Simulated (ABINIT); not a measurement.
## ZrS: phonon calculation (part 1 of 2)

System: ZrS (Fm-3m, 2 atoms in the cell).
Method: Kohn-Sham DFT of a periodic cell, PBEsol, JTH PAW PBE v2.0, no spin polarisation (ABINIT 10.8.3).

The structure derives from an entry of the Crystallography Open Database.

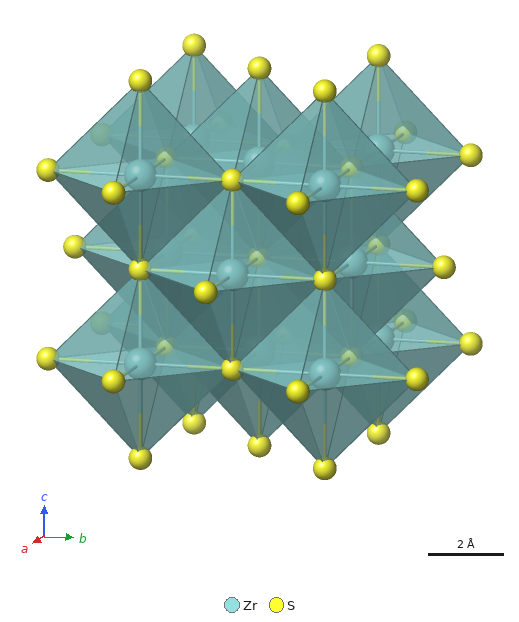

The structure (polyhedral view of the cell 4 times as large as that of the calculation, set on its symmetry axes, seen slightly off an axis; polyhedra are completed across the faces of the cell). An atom can appear more than once, as a periodic image.

Input file:
```
# Datasets
ndtset 2

# Pseudopotentials
pp_dirpath "./"
pseudos "Zr.GGA_PBE-JTH.xml, S.GGA_PBE-JTH.xml"

# Structure
acell 3*1.0
rprim
     0.0000000000     4.8824334396     4.8824334396
     4.8824334396     0.0000000000     4.8824334396
     4.8824334396     4.8824334396     0.0000000000
ntypat 2
znucl 40 16
natom 2
typat 1 2
chkprim 0
chksymtnons 0
tolsym 1.0e-6
xred
            0.0            0.0            0.0
            1/2            1/2            1/2

# Plane-wave basis
ecut 544.227725 eV
pawecutdg 40.0
pawxcdev 0
ecutsm 0.5

# k points
ngkpt 4 4 4
nshiftk 4
shiftk
     0.5000000000     0.5000000000     0.5000000000
     0.5000000000     0.0000000000     0.0000000000
     0.0000000000     0.5000000000     0.0000000000
     0.0000000000     0.0000000000     0.5000000000

# Exchange and correlation
ixc -116133

# Bands and occupations
nband 17
occopt 3
tsmear 0.00183747

# SCF cycle
nstep 80

# Output
prteig 0
prtebands 0
prtwf 0
prtden 0
prtpot 0

# Dataset 1: ground state
kptopt1 1
tolvrs1 1.0e-11
prtwf1 1
tolwfr1 1.0e-14
nbdbuf1 4
nline1 6

# Dataset 2: response at q = 0 to atomic displacements
rfphon2 1
rfatpol2 1 2
rfdir2 1 1 1
getwfk2 1
kptopt2 2
nqpt2 1
qpt2 0.0 0.0 0.0
tolvrs2 1.0e-8
```

File mrgddb.in:
```
merged_DDB
ZrS
2
runo_DS1_DDB
runo_DS2_DDB
```

File anaddb.abi:
```
ddb_filepath "merged_DDB"
output_file "anaddb.abo"
outdata_prefix "ana"
asr 1
chneut 0
dipdip 0
dieflag 0
enunit 0
eivec 1
nph1l 1
qph1l 0.0 0.0 0.0 1.0
```

Run as:
```bash
abinit run.abi > log 2>&1
mrgddb < mrgddb.in > mrgddb.log 2>&1
anaddb anaddb.abi > anaddb.log 2>&1
```

What the program printed:
```
.Version 10.8.3 of ABINIT
 DATASET    1 : space group Fm -3 m (#225); Bravais cF (face-center cubic)
================================================================================
 Values of the parameters that define the memory need for DATASET  1.
     intxc =       0    ionmov =       0      iscf =      17    lmnmax =      18
     lnmax =       6     mgfft =      30  mpssoang =       3    mqgrid =    3001
     natom =       2  nloc_mem =       2    nspden =       1   nspinor =       1
    nsppol =       1      nsym =      48    n1xccc =       1    ntypat =       2
    occopt =       3   xclevel =       2
       mpw =        1002          nfft =       27000          nkpt =          10
 PAW method is used; the additional fine FFT grid is defined by:
   mgfftf=        40    nfftf =     64000
================================================================================
================================================================================

 DATASET    2 : space group Fm -3 m (#225); Bravais cF (face-center cubic)
================================================================================
 Values of the parameters that define the memory need for DATASET  2 (RF).
     intxc =       0      iscf =       7    lmnmax =      18     lnmax =       6
     mgfft =      30  mpssoang =       3    mqgrid =    3001     natom =       2
  nloc_mem =       2    nspden =       1   nspinor =       1    nsppol =       1
      nsym =      48    n1xccc =       1    ntypat =       2    occopt =       3
   xclevel =       2
      nfft =       27000          nkpt =         128
================================================================================
================================================================================

--------------------------------------------------------------------------------
------------- Echo of variables that govern the present computation ------------
--------------------------------------------------------------------------------
 -outvars: echo values of preprocessed input variables --------
            acell      1.0000000000E+00  1.0000000000E+00  1.0000000000E+00 Bohr
              amu      9.12240000E+01  3.20660000E+01
          chkprim           0
      chksymtnons           0
             ecut      2.00000000E+01 Hartree
           ecutsm      5.00000000E-01 Hartree
           getwfk1          0
           getwfk2          1
             iscf1         17
             iscf2          7
              ixc     -116133
           jdtset        1    2
                       outvar_i_n : Printing only first  50 k-points.
           kptopt1          1
           kptopt2          2
         kptrlatt        4   -4    4     -4    4    4     -4   -4    4
          kptrlen      3.90594675E+01
            natom           2
            nband1         17
            nband2         17
           nbdbuf1          4
           nbdbuf2          2
           ndtset           2
            ngfft          30      30      30
          ngfftdg          40      40      40
             nkpt1         10
             nkpt2        128
            nline1          6
            nline2          4
             nqpt1          0
             nqpt2          1
            nstep          80
             nsym          48
           ntypat           2
                       prtocc : prtvol=0, do not print more k-points.
           occopt           3
        optdriver1          0
        optdriver2          1
        pawecutdg      4.00000000E+01 Hartree
         pawxcdev           0
           prtden           0
        prtebands           0
           prteig           0
            prtwf1          1
            prtwf2          0
           rfphon1          0
           rfphon2          1
            rprim      0.0000000000E+00  4.8824334396E+00  4.8824334396E+00
                       4.8824334396E+00  0.0000000000E+00  4.8824334396E+00
                       4.8824334396E+00  4.8824334396E+00  0.0000000000E+00
           shiftk      5.00000000E-01  5.00000000E-01  5.00000000E-01
          spgroup         225
           tolsym      1.00000000E-06
           tolvrs1     1.00000000E-11
           tolvrs2     1.00000000E-08
           tolwfr1     1.00000000E-14
           tolwfr2     0.00000000E+00
           tsmear      1.83747000E-03 Hartree
            typat      1  2
           useylm           1
                       outvars : Printing only first  50 k-points.
           xangst      0.0000000000E+00  0.0000000000E+00  0.0000000000E+00
                       2.5836725082E+00  2.5836725082E+00  2.5836725082E+00
            xcart      0.0000000000E+00  0.0000000000E+00  0.0000000000E+00
                       4.8824334396E+00  4.8824334396E+00  4.8824334396E+00
             xred      0.0000000000E+00  0.0000000000E+00  0.0000000000E+00
                       5.0000000000E-01  5.0000000000E-01  5.0000000000E-01
            znucl       40.00000   16.00000

================================================================================

 chkinp: Checking input parameters for consistency, jdtset=   1.

 chkinp: Checking input parameters for consistency, jdtset=   2.

================================================================================
== DATASET  1 ==================================================================

--- !DatasetInfo
iteration_state: {dtset: 1, }
dimensions: {natom: 2, nkpt: 10, mband: 17, nsppol: 1, nspinor: 1, nspden: 1, mpw: 1002, }
cutoff_energies: {ecut:  20.0, pawecutdg:  40.0, }
electrons: {nelect:   1.80000000E+01, charge:   0.00000000E+00, occopt:   3.00000000E+00, tsmear:   1.83747000E-03, }
meta: {optdriver: 0, ionmov: 0, optcell: 0, iscf: 17, paral_kgb: 0, }
...

 Real(R)+Recip(G) space primitive vectors, cartesian coordinates (Bohr,Bohr^-1):
 R(1)=  0.0000000  4.8824334  4.8824334  G(1)= -0.1024079  0.1024080  0.1024080
 R(2)=  4.8824334  0.0000000  4.8824334  G(2)=  0.1024080 -0.1024079  0.1024080
 R(3)=  4.8824334  4.8824334  0.0000000  G(3)=  0.1024080  0.1024080 -0.1024079
 Unit cell volume ucvol=  2.3277642E+02 bohr^3
 Angles (23,13,12)=  6.00000000E+01  6.00000000E+01  6.00000000E+01 degrees

 Coarse grid specifications (used for wave-functions):

 getcut: wavevector=  0.0000  0.0000  0.0000  ngfft=  30  30  30
         ecut(hartree)=     20.000   => boxcut(ratio)=   2.16059

 Fine grid specifications (used for densities):

 getcut: wavevector=  0.0000  0.0000  0.0000  ngfft=  40  40  40
         ecut(hartree)=     40.000   => boxcut(ratio)=   2.03476

--- Pseudopotential description ------------------------------------------------
- pspini: atom type   1  psp file is ./Zr.GGA_PBE-JTH.xml
 Pseudopotential format is: paw10
 basis_size (lnmax)=  6 (lmn_size= 18), orbitals=   0   0   1   1   2   2
 Spheres core radius: rc_sph= 2.22030268
 Shapefunction is BESSEL type: shapef(r,l)=aa(1,l)*jl(q(1,l)*r)+aa(2,l)*jl(q(2,l)*r)
 Radius for shape functions =  2.22030268
 Compensation charge density is not taken into account in XC energy/potential

- pspini: atom type   2  psp file is ./S.GGA_PBE-JTH.xml
 Pseudopotential format is: paw10
 basis_size (lnmax)=  4 (lmn_size=  8), orbitals=   0   0   1   1
 Spheres core radius: rc_sph= 1.90380259
 Shapefunction is SIN type: shapef(r)=[sin(pi*r/rshp)/(pi*r/rshp)]**2
 Radius for shape functions =  1.40128485
 Compensation charge density is not taken into account in XC energy/potential

   3.39016344E+02                                ecore*ucvol(ha*bohr**3)
--------------------------------------------------------------------------------

================================================================================

--- !BeginCycle
iteration_state: {dtset: 1, }
solver: {iscf: 17, nstep: 80, nline: 6, wfoptalg: 10, }
tolerances: {tolwfr: 1.00E-14, tolvrs: 1.00E-11, }
...

     iter   Etot(hartree)      deltaE(h)  residm     nres2
 ETOT  1  -57.714114143531    -5.771E+01 4.159E-01 8.621E+00
 ETOT  2  -57.919601881320    -2.055E-01 9.545E-05 1.533E+00
 ETOT  3  -57.919796827080    -1.949E-04 9.291E-06 4.052E-01
 ETOT  4  -57.919761108174     3.572E-05 5.410E-06 2.168E-03
 ETOT  5  -57.919768465796    -7.358E-06 2.210E-08 6.207E-04
 ETOT  6  -57.919769221356    -7.556E-07 2.417E-08 2.772E-05
 ETOT  7  -57.919769222187    -8.314E-10 1.086E-09 3.216E-06
 ETOT  8  -57.919769220846     1.342E-09 1.262E-10 1.217E-07
 ETOT  9  -57.919769221117    -2.708E-10 3.204E-11 1.103E-07
 ETOT 10  -57.919769220962     1.546E-10 5.688E-12 7.514E-09
 ETOT 11  -57.919769220958     4.221E-12 1.239E-12 1.740E-09
 ETOT 12  -57.919769220955     2.636E-12 1.780E-13 7.508E-12
 ETOT 13  -57.919769220955    -4.263E-14 9.982E-15 1.598E-11
 ETOT 14  -57.919769220955    -1.776E-13 8.541E-15 5.811E-12

 At SCF step   14  max residual=  8.54E-15 < tolwfr=  1.00E-14 AND nres2   =  5.81E-12 < tolvrs=  1.00E-11 =>converged.

 Cartesian components of stress tensor (hartree/bohr^3)
  sigma(1 1)=  4.66272031E-06  sigma(3 2)=  0.00000000E+00
  sigma(2 2)=  4.66272031E-06  sigma(3 1)=  0.00000000E+00
  sigma(3 3)=  4.66272031E-06  sigma(2 1)=  0.00000000E+00

--- !ResultsGS
iteration_state: {dtset: 1, }
comment   : Summary of ground state results
lattice_vectors:
- [  0.0000000,   4.8824334,   4.8824334, ]
- [  4.8824334,   0.0000000,   4.8824334, ]
- [  4.8824334,   4.8824334,   0.0000000, ]
lattice_lengths: [   6.90480,    6.90480,    6.90480, ]
lattice_angles: [ 60.000,  60.000,  60.000, ] # degrees, (23, 13, 12)
lattice_volume:   2.3277642E+02
convergence: {deltae: -1.776E-13, res2:  5.811E-12, residm:  8.541E-15, diffor: null, }
etotal    :  -5.79197692E+01
entropy   :   0.00000000E+00
fermie    :   4.77493527E-01
cartesian_stress_tensor: # hartree/bohr^3
- [  4.66272031E-06,   0.00000000E+00,   0.00000000E+00, ]
- [  0.00000000E+00,   4.66272031E-06,   0.00000000E+00, ]
- [  0.00000000E+00,   0.00000000E+00,   4.66272031E-06, ]
pressure_GPa:  -1.3718E-01
xred      :
- [  0.0000E+00,   0.0000E+00,   0.0000E+00, Zr]
- [  5.0000E-01,   5.0000E-01,   5.0000E-01,  S]
cartesian_forces: # hartree/bohr
- [ -0.00000000E+00,  -0.00000000E+00,  -0.00000000E+00, ]
- [ -0.00000000E+00,  -0.00000000E+00,  -0.00000000E+00, ]
force_length_stats: {min:   0.00000000E+00, max:   0.00000000E+00, mean:   0.00000000E+00, }
...

 Integrated electronic density in atomic spheres:
 ------------------------------------------------
 Atom  Sphere_radius  Integrated_density
    1        2.22030          9.09864175
    2        1.90380          3.67362053

================================================================================

 ----iterations are completed or convergence reached----

 Mean square residual over all n,k,spin=   35.558E-16; max=  85.406E-16
 reduced coordinates (array xred) for    2 atoms
       0.000000000000      0.000000000000      0.000000000000
       0.500000000000      0.500000000000      0.500000000000
 rms dE/dt=  0.0000E+00; max dE/dt=  0.0000E+00; dE/dt below (all hartree)
    1       0.000000000000      0.000000000000      0.000000000000
    2       0.000000000000      0.000000000000      0.000000000000

 cartesian coordinates (angstrom) at end:
    1      0.00000000000000     0.00000000000000     0.00000000000000
    2      2.58367250823427     2.58367250823427     2.58367250823427

 cartesian forces (hartree/bohr) at end:
    1     -0.00000000000000    -0.00000000000000    -0.00000000000000
    2     -0.00000000000000    -0.00000000000000    -0.00000000000000
 frms,max,avg= 0.0000000E+00 0.0000000E+00   0.000E+00  0.000E+00  0.000E+00 h/b

 cartesian forces (eV/Angstrom) at end:
    1     -0.00000000000000    -0.00000000000000    -0.00000000000000
    2     -0.00000000000000    -0.00000000000000    -0.00000000000000
 frms,max,avg= 0.0000000E+00 0.0000000E+00   0.000E+00  0.000E+00  0.000E+00 e/A
 length scales=  1.000000000000  1.000000000000  1.000000000000 bohr
              =  0.529177210544  0.529177210544  0.529177210544 angstroms
 Fermi (or HOMO) energy (hartree) =   0.47749   Average Vxc (hartree)=  -0.43575
 Eigenvalues (hartree) for nkpt=  10  k points:
 kpt#   1, nband= 17, wtk=  0.09375, kpt= -0.1250 -0.2500  0.0000 (reduced coord)
  -1.35015   -0.54839   -0.54343   -0.54313   -0.08667    0.24653    0.29987    0.30781
   0.41436    0.47667    0.49045    0.51426    0.55253    0.67118    0.79546    0.83192
   0.83939
      occupation numbers for kpt#   1
   2.00000    2.00000    2.00000    2.00000    2.00000    2.00000    2.00000    2.00000
   2.00000    1.21969    0.00173    0.00000    0.00000    0.00000    0.00000    0.00000
   0.00000
 prteigrs : prtvol=0 or 1, do not print more k-points.
```

Run time: the PBEsol phonon run behind this took 88 s of wall time on one thread of AMD EPYC 7R43 (Zen 3). The host was shared with other jobs, which can slow a run.
